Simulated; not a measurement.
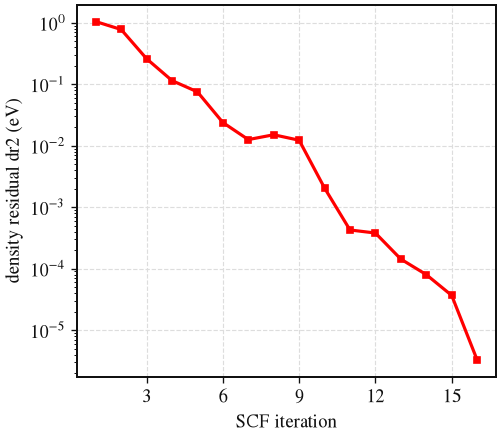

Plot: SCF iterations of a calculation: density residual dr2. The run: YbMn₂Sb₂ (P1, 5 atoms in the cell), by DFT r2SCAN, scalar-relativistic, plane waves, PAW; cutoff 500 eV, 8×8×4 k-mesh, Gaussian smearing of 0.05 eV, collinear spins. dr2 is the charge part; the magnetisation has a residual of its own.

It was still iterating, at step 16, when the time limit ended it. The residual is still falling at the last step (down to 3 × 10⁻⁶). The residual starts near 1 and ends near 3 × 10⁻⁶ eV.

The r2SCAN single point behind this was stopped at its time limit after 92 s of wall time on 4 threads of Intel Xeon Platinum 8488C (Sapphire Rapids). Shared host; development build.
